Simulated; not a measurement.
# Run report: RuSi6, geometry relaxation (part 1 of 3)

System: RuSi6 (slab, 7 atoms in the cell).
Method: DFT, PBEsol, plane waves, PAW, spin-polarised.

The structure derives from a Materials Project entry. The input holds or restrains some coordinates. Forces given for the steps count only the free coordinates. Figures and captions count atoms from 1; the log counts them from 0 in places.

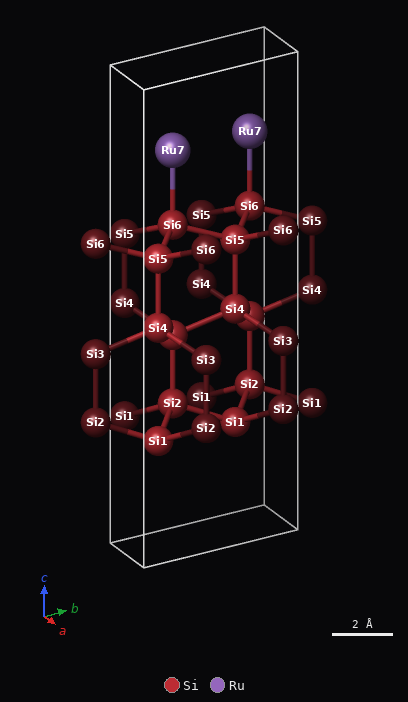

*The structure as given in the input (ball-and-stick view of the 1 × 2 repeat of the cell, with the vacuum cut short, seen slightly off an axis; neighbours outside the cell are drawn fainter; atoms are numbered from 1 in the order of the input). An atom can appear more than once, as a periodic image.*

## Input
```yaml
crystal:
  lattice:
    - [3.8248883505, 0.0, 0.0]
    - [-1.9124441753, 3.3124504782, 0.0]
    - [0.0, 0.0, 26.1211317429]
  atoms:
    - { symbol: Si, position: [0.6666666667, 0.3333333333, 0.3254070338] }
    - { symbol: Si, position: [0.3333333333, 0.6666666667, 0.3559122529] }
    - { symbol: Si, position: [0.3333333333, 0.6666666667, 0.44646421] }
    - { symbol: Si, position: [0.6666666667, 0.3333333333, 0.4756407821] }
    - { symbol: Si, position: [0.6666666667, 0.3333333333, 0.5672641016] }
    - { symbol: Si, position: [0.3333333333, 0.6666666667, 0.5929366605] }
    - { symbol: Ru, position: [0.3333333333, 0.6666666667, 0.6917072661], spin: -4.0 }
basis:
  ecutwfc: 420
  ecutrho_ratio: 12
kpoints:
  mp_grid: { grid: [9, 9, 1] }
hamiltonian:
  xc: pbesol
scf:
  occupations: { method: gaussian, width: 0.05 }
output:
  forces: true
  eigenvalues: true
magnetization:
  spin_polarized: true
relax:
  adjacent_minimum: "off"
  f_tol: 0.03
  max_steps: 70
  constraints: [{ sites: [0, 1, 2] }]
efield:
  axis: 3
  dipole_correction: true
  ramp_width: 0.04
```

Machine: 1 thread of Intel Xeon @ 2.90GHz (Ice Lake), 192 GiB of memory available, shared host.

Launched with:
```bash
dft run input.yaml --threads 1 --pin off --max-ram 2560MiB --backend cpu --events-out ev --progress --plain --runs-dir out
```

## What the program printed
```
Engine: dft, x86_64-unknown-linux-gnu
Pseudopotentials: kind: paw
Pseudopotential: Si, paw, valence charge 4, recommended cutoff 420 eV (normal), Si.paw
Pseudopotential: Ru, paw, valence charge 16, recommended cutoff 420 eV (normal), Ru.paw
Functional definition: PBEsol
  exchange = pbesol_x
  correlation = pbesol_c
Crystal: 7 atoms, lattice volume = 330.948 Å³
Basis set: ecut = 420 eV, 6459 PW (Γ), exchange–correlation on 90×90×640 points (8 copies of the dense FFT grid, shifted against one another)
Bands: 29, of which v1, the nominal top of the filled ones, is band 20 counted from 1 (19 counted from 0)
Symmetry: 6 space group operations
k-points: 12 of 81 (time reversal used)
Non-local potential: Si, projectors of the file, l = 0: 2, l = 1: 2, l = 2: 2
Non-local potential: Ru, projectors of the file, l = 0: 3, l = 1: 2, l = 2: 2, l = 3: 1
PAW form: soft (Blöchl's): semilocal exchange-correlation on the pseudo side does not see the compensation charge
PAW frozen core: Si, regenerated for the run's functional, and the local potential with it (the file was generated under x = pbe(κ = 0.804, μ = 0.2195149727645171), c = pbe(β = 0.06672455060314922))
PAW frozen core: Ru, regenerated for the run's functional, and the local potential with it (the file was generated under x = pbe(κ = 0.804, μ = 0.2195149727645171), c = pbe(β = 0.06672455060314922))
PAW one-centre angular grid: Si, 110 points (default); XC on 64 Gauss nodes
PAW one-centre angular grid: Ru, 590 points (default); XC on 64 Gauss nodes
Initial density: superposition of atomic densities (neutral atoms: chi_scale 0, normalization atom)
Starting moments: Σ|m| = 4 μB on 1 of 7 sites
Initial wavefunctions: pseudopotential atomic-orbital guess
Functional: x = pbesol(κ = 0.804, μ = 0.12345679012345678), c = pbesol(β = 0.046)
SCF iter   1: F=—  HF=-9539.590718 eV  |F-HF|=—  |Δ(HF+E_count)|=         —  Δρ=1.93e-2 (↑1.93e-2 ↓1.88e-2)  dr2=2.86e1  dr2_m=8.64e-2  M=-3.318 μB ∫|m|=3.406 μB  β_m=1.00  ethr=3.10e-3  p=-0.000 e·Å  D=-8.63e-9 V/Å  ΔV_dip=0.00 eV  dr2_dipole=1.32e1  V_vac-E_F(+/−)=6.10/6.10 eV  ⟨swp⟩=10.3  Hψ=4377  notcnv=0
Mixer restart at iter 1: flushing history
efield: sawtooth ramp at fractional position 0.9886 (placed from the atoms, in the widest stretch of the axis that holds none; the zero of the levels goes with the place), width 0.0400; the density the first Hamiltonian is built on has a dipole p = -0.000 e·Å; the dipole correction subtracts the counter field D = -8.63e-9 V/Å, which shifts the + side's vacuum level by +0.00 eV against the − side's; the planar-averaged density in the ramp window peaks in size at 2.1e-7 e/Å³
preconditioner: auto → LDOS  [metal: Δε(μ)=0.010 eV  Ē_g=6.706 eV  σ=0.050 eV  W_gap=0.11  n_scr=32 (ndim 8)  ℏωp=11.5 eV  f_vac=0.472  D(μ)=6.67/eV (n_scr^D=20)]
spin=Collinear: LDOS preconditioning applied to the charge; magnetization (m = ρ↑ − ρ↓) channel mixes plain (no charge-response kernel on spin).
SCF iter   2: F=—  HF=-9539.047398 eV  |F-HF|=—  |Δ(HF+E_count)|=   5.43e-1  Δρ=1.23e-2 (↑1.16e-2 ↓1.23e-2)  dr2=1.31e1  dr2_m=7.21e-3  M=-2.959 μB ∫|m|=3.124 μB  β_m=0.53  ethr=3.10e-3  p=0.034 e·Å  D=1.84e-2 V/Å  ΔV_dip=-0.48 eV  dr2_dipole=5.66e0  V_vac-E_F(+/−)=5.50/5.98 eV  ⟨swp⟩=2.1  Hψ=1127  notcnv=0  defer=42
density mixer auto → msr1: a metal under ldos (density of states about μ 1.26 of a free-electron gas's, 32 screened modes)
SCF iter   3: F=—  HF=-9538.515405 eV  |F-HF|=—  |Δ(HF+E_count)|=   5.32e-1  Δρ=6.02e-3 (↑6.02e-3 ↓5.72e-3)  dr2=7.01e-1  dr2_m=8.24e-2  M=-2.154 μB ∫|m|=2.884 μB  β_m=0.69  ethr=3.10e-3  p=0.099 e·Å  D=5.43e-2 V/Å  ΔV_dip=-1.42 eV  dr2_dipole=3.13e-1  V_vac-E_F(+/−)=4.20/5.62 eV  ⟨swp⟩=3.1  Hψ=1248  notcnv=0  defer=67
SCF iter   4: F=—  HF=-9538.615362 eV  |F-HF|=—  |Δ(HF+E_count)|=   1.00e-1  Δρ=2.57e-3 (↑2.57e-3 ↓2.13e-3)  dr2=1.51e-1  dr2_m=1.15e-2  M=-2.076 μB ∫|m|=2.943 μB  β_m=0.81  ethr=1.75e-3  p=0.075 e·Å  D=4.09e-2 V/Å  ΔV_dip=-1.07 eV  dr2_dipole=2.42e-2  V_vac-E_F(+/−)=4.30/5.36 eV  ⟨swp⟩=2.3  Hψ=965  notcnv=0  defer=59
SCF iter   5: F=—  HF=-9538.638816 eV  |F-HF|=—  |Δ(HF+E_count)|=         —  Δρ=1.34e-3 (↑1.16e-3 ↓1.34e-3)  dr2=5.90e-2  dr2_m=4.05e-3  M=-1.879 μB ∫|m|=3.019 μB  β_m=0.81  ethr=3.77e-4  p=0.054 e·Å  D=2.97e-2 V/Å  ΔV_dip=-0.77 eV  dr2_dipole=3.13e-2  V_vac-E_F(+/−)=4.24/5.01 eV  ⟨swp⟩=2.7  Hψ=1087  notcnv=0  defer=65
SCF iter   6: F=—  HF=-9538.643500 eV  |F-HF|=—  |Δ(HF+E_count)|=   4.68e-3  Δρ=8.46e-4 (↑6.93e-4 ↓8.46e-4)  dr2=1.35e-2  dr2_m=1.49e-3  M=-1.779 μB ∫|m|=3.096 μB  β_m=0.91  ethr=1.47e-4  p=0.051 e·Å  D=2.81e-2 V/Å  ΔV_dip=-0.73 eV  dr2_dipole=9.95e-3  V_vac-E_F(+/−)=4.16/4.89 eV  ⟨swp⟩=1.5  Hψ=717  notcnv=0  defer=65
SCF iter   7: F=—  HF=-9538.647928 eV  |F-HF|=—  |Δ(HF+E_count)|=   4.43e-3  Δρ=5.54e-4 (↑5.22e-4 ↓5.54e-4)  dr2=1.13e-2  dr2_m=6.57e-4  M=-1.672 μB ∫|m|=3.153 μB  β_m=0.95  ethr=3.37e-5  p=0.046 e·Å  D=2.51e-2 V/Å  ΔV_dip=-0.66 eV  dr2_dipole=7.14e-3  V_vac-E_F(+/−)=4.16/4.82 eV  ⟨swp⟩=2.3  Hψ=1060  notcnv=0  defer=65
SCF iter   8: F=—  HF=-9538.649477 eV  |F-HF|=—  |Δ(HF+E_count)|=   1.55e-3  Δρ=2.14e-4 (↑2.14e-4 ↓1.42e-4)  dr2=3.29e-3  dr2_m=4.34e-5  M=-1.596 μB ∫|m|=3.215 μB  β_m=0.88  ethr=2.82e-5  p=0.042 e·Å  D=2.28e-2 V/Å  ΔV_dip=-0.60 eV  dr2_dipole=2.23e-3  V_vac-E_F(+/−)=4.16/4.76 eV  ⟨swp⟩=2.2  Hψ=1081  notcnv=0  defer=65
SCF iter   9: F=—  HF=-9538.649454 eV  |F-HF|=—  |Δ(HF+E_count)|=   2.23e-5  Δρ=1.32e-4 (↑1.32e-4 ↓1.07e-4)  dr2=2.68e-3  dr2_m=8.14e-6  M=-1.609 μB ∫|m|=3.204 μB  β_m=0.76  ethr=8.23e-6  p=0.042 e·Å  D=2.27e-2 V/Å  ΔV_dip=-0.59 eV  dr2_dipole=1.71e-3  V_vac-E_F(+/−)=4.18/4.77 eV  ⟨swp⟩=1.5  Hψ=826  notcnv=0  defer=65
SCF iter  10: F=—  HF=-9538.649425 eV  |F-HF|=—  |Δ(HF+E_count)|=   2.93e-5  Δρ=8.03e-5 (↑8.03e-5 ↓6.74e-5)  dr2=1.37e-3  dr2_m=6.01e-6  M=-1.612 μB ∫|m|=3.206 μB  β_m=0.67  ethr=6.71e-6  p=0.041 e·Å  D=2.25e-2 V/Å  ΔV_dip=-0.59 eV  dr2_dipole=8.99e-4  V_vac-E_F(+/−)=4.19/4.78 eV  ⟨swp⟩=1.0  Hψ=696  notcnv=0  defer=65
SCF iter  11: F=—  HF=-9538.649402 eV  |F-HF|=—  |Δ(HF+E_count)|=   2.27e-5  Δρ=4.57e-5 (↑4.57e-5 ↓4.30e-5)  dr2=2.36e-4  dr2_m=2.83e-6  M=-1.610 μB ∫|m|=3.213 μB  β_m=0.66  ethr=3.44e-6  p=0.040 e·Å  D=2.19e-2 V/Å  ΔV_dip=-0.57 eV  dr2_dipole=1.32e-4  V_vac-E_F(+/−)=4.20/4.77 eV  ⟨swp⟩=1.1  Hψ=698  notcnv=0  defer=65
SCF iter  12: F=—  HF=-9538.649407 eV  |F-HF|=—  |Δ(HF+E_count)|=   5.09e-6  Δρ=2.06e-5 (↑1.70e-5 ↓2.06e-5)  dr2=1.21e-5  dr2_m=5.01e-7  M=-1.614 μB ∫|m|=3.212 μB  β_m=0.74  ethr=5.89e-7  p=0.040 e·Å  D=2.19e-2 V/Å  ΔV_dip=-0.57 eV  dr2_dipole=5.06e-6  V_vac-E_F(+/−)=4.21/4.78 eV  ⟨swp⟩=1.7  Hψ=808  notcnv=0  defer=65
SCF iter  13: F=-9538.649410 eV  HF=-9538.649412 eV  |F-HF|=2.07e-6  |Δ(HF+E_count)|=   4.62e-6  Δρ=5.73e-6 (↑5.37e-6 ↓5.73e-6)  dr2=2.00e-6  dr2_m=2.01e-8  M=-1.613 μB ∫|m|=3.213 μB  ethr=3.02e-8  p=0.040 e·Å  D=2.19e-2 V/Å  ΔV_dip=-0.57 eV  dr2_dipole=4.39e-7  V_vac-E_F(+/−)=4.20/4.78 eV  ⟨swp⟩=15.1  Hψ=3885  notcnv=0
SCF 1 converged in 13 iterations: F = -9538.649410 eV  dr2 = 2.00e-6
  greatest PAW one-centre occupation: 1.002 electrons in one spin orbital (limit 2), on the Ru atom at site 6 (counted from 0), in its partial waves of l = 0
relax step   1: F+E_penalty+E_count = -9538.64940982 eV  Δ(F+E_penalty+E_count) = +0.000e0 eV  max|allowed force component| = 2.196e0 eV/Å  Δτ_max = 0.0000 Å  (13 SCF iters, dr2 threshold 2.25e-5 eV, accepted)
Initial density: handed on by an earlier stage of this run
Starting moments: Σ|m| = 4 μB on 1 of 7 sites; this step starts from the density that it was given
Initial wavefunctions: those handed on with the density
iter 1 solved again at ethr=5.13e-4 eV; its pass at ethr=3.10e-3 eV (dr2=2.05e-1 eV) is discarded
SCF iter   1: F=—  HF=-9538.975260 eV  |F-HF|=—  |Δ(HF+E_count)|=         —  Δρ=9.46e-3 (↑8.74e-3 ↓9.46e-3)  dr2=2.27e-1  dr2_m=2.20e-1  M=-1.419 μB ∫|m|=2.954 μB  β_m=1.00  ethr=5.13e-4  p=0.040 e·Å  D=2.19e-2 V/Å  ΔV_dip=-0.57 eV  dr2_dipole=1.52e-2  V_vac-E_F(+/−)=4.24/4.81 eV  ⟨swp⟩=1.1  Hψ=2879  notcnv=0  defer=70
efield: sawtooth ramp at fractional position 0.9886 (handed on by an earlier solve), width 0.0400; the density the first Hamiltonian is built on has a dipole p = 0.040 e·Å; the dipole correction subtracts the counter field D = 2.19e-2 V/Å, which shifts the + side's vacuum level by -0.57 eV against the − side's; the planar-averaged density in the ramp window peaks in size at 2.4e-7 e/Å³
eigensolver tolerance schedule calibrated: the retry pair's looser diagonalisation under-reported the residual by θ = 0.10 (0.12/decade); ethr = c·dr2/N_el runs at the constant in force after the calibration composes with the one it found (an armed cap, an earlier calibration), c = 6.6e-2
preconditioner: auto → LDOS  [metal: Δε(μ)=0.031 eV  Ē_g=6.454 eV  σ=0.050 eV  W_gap=0.31  n_scr=32 (ndim 8)  ℏωp=11.5 eV  f_vac=0.488  D(μ)=5.39/eV (n_scr^D=14)]
spin=Collinear: LDOS preconditioning applied to the charge; magnetization (m = ρ↑ − ρ↓) channel mixes plain (no charge-response kernel on spin).
SCF iter   2: F=—  HF=-9539.038979 eV  |F-HF|=—  |Δ(HF+E_count)|=   6.37e-2  Δρ=2.65e-3 (↑2.60e-3 ↓2.65e-3)  dr2=8.22e-2  dr2_m=6.27e-3  M=-1.312 μB ∫|m|=2.843 μB  β_m=0.33  ethr=3.75e-4  p=0.042 e·Å  D=2.32e-2 V/Å  ΔV_dip=-0.61 eV  dr2_dipole=1.75e-2  V_vac-E_F(+/−)=4.19/4.80 eV  ⟨swp⟩=2.2  Hψ=1275  notcnv=0  defer=70
density mixer auto → msr1: a metal under ldos (density of states about μ 1.27 of a free-electron gas's, 32 screened modes)
SCF iter   3: F=—  HF=-9539.021838 eV  |F-HF|=—  |Δ(HF+E_count)|=   1.71e-2  Δρ=1.53e-3 (↑1.53e-3 ↓1.35e-3)  dr2=1.75e-2  dr2_m=2.53e-3  M=-1.341 μB ∫|m|=2.861 μB  β_m=0.52  ethr=1.36e-4  p=0.042 e·Å  D=2.29e-2 V/Å  ΔV_dip=-0.60 eV  dr2_dipole=3.56e-3  V_vac-E_F(+/−)=4.18/4.78 eV  ⟨swp⟩=1.8  Hψ=774  notcnv=0  defer=70
SCF iter   4: F=—  HF=-9539.022388 eV  |F-HF|=—  |Δ(HF+E_count)|=   5.50e-4  Δρ=5.87e-4 (↑5.87e-4 ↓3.53e-4)  dr2=2.51e-3  dr2_m=3.96e-4  M=-1.413 μB ∫|m|=2.920 μB  β_m=0.76  ethr=2.89e-5  p=0.040 e·Å  D=2.18e-2 V/Å  ΔV_dip=-0.57 eV  dr2_dipole=8.20e-5  V_vac-E_F(+/−)=4.20/4.77 eV  ⟨swp⟩=2.5  Hψ=1001  notcnv=0  defer=70
SCF iter   5: F=—  HF=-9539.023006 eV  |F-HF|=—  |Δ(HF+E_count)|=   6.18e-4  Δρ=2.84e-4 (↑2.84e-4 ↓1.42e-4)  dr2=9.29e-4  dr2_m=9.59e-5  M=-1.432 μB ∫|m|=2.938 μB  β_m=0.67  ethr=4.15e-6  p=0.039 e·Å  D=2.12e-2 V/Å  ΔV_dip=-0.55 eV  dr2_dipole=1.81e-4  V_vac-E_F(+/−)=4.21/4.76 eV  ⟨swp⟩=2.3  Hψ=1010  notcnv=0  defer=70
SCF iter   6: F=—  HF=-9539.022945 eV  |F-HF|=—  |Δ(HF+E_count)|=   6.10e-5  Δρ=9.30e-5 (↑9.30e-5 ↓7.79e-5)  dr2=4.55e-5  dr2_m=1.91e-5  M=-1.434 μB ∫|m|=2.941 μB  β_m=0.77  ethr=1.54e-6  p=0.039 e·Å  D=2.13e-2 V/Å  ΔV_dip=-0.56 eV  dr2_dipole=1.30e-5  V_vac-E_F(+/−)=4.21/4.76 eV  ⟨swp⟩=2.1  Hψ=916  notcnv=0  defer=70
SCF iter   7: F=-9539.022888 eV  HF=-9539.022949 eV  |F-HF|=6.08e-5  |Δ(HF+E_count)|=   4.30e-6  Δρ=2.46e-5 (↑2.46e-5 ↓2.00e-5)  dr2=4.13e-5  dr2_m=2.87e-7  M=-1.433 μB ∫|m|=2.942 μB  ethr=7.52e-8  p=0.039 e·Å  D=2.13e-2 V/Å  ΔV_dip=-0.56 eV  dr2_dipole=2.25e-5  V_vac-E_F(+/−)=4.21/4.76 eV  ⟨swp⟩=11.7  Hψ=3974  notcnv=0
SCF 2 converged in 7 iterations: F = -9539.022888 eV  dr2 = 4.13e-5
relax step   2: F+E_penalty+E_count = -9539.02288817 eV  Δ(F+E_penalty+E_count) = -3.735e-1 eV  max|allowed force component| = 1.082e0 eV/Å  Δτ_max = 0.1444 Å  (7 SCF iters, dr2 threshold 1.00e-4 eV, accepted)
```

Cost: the run behind this (7 atoms in its input) took 3.2 min on one thread of Intel Xeon Platinum 8375C (Ice Lake). The machine was shared with other jobs. The program was a development build.
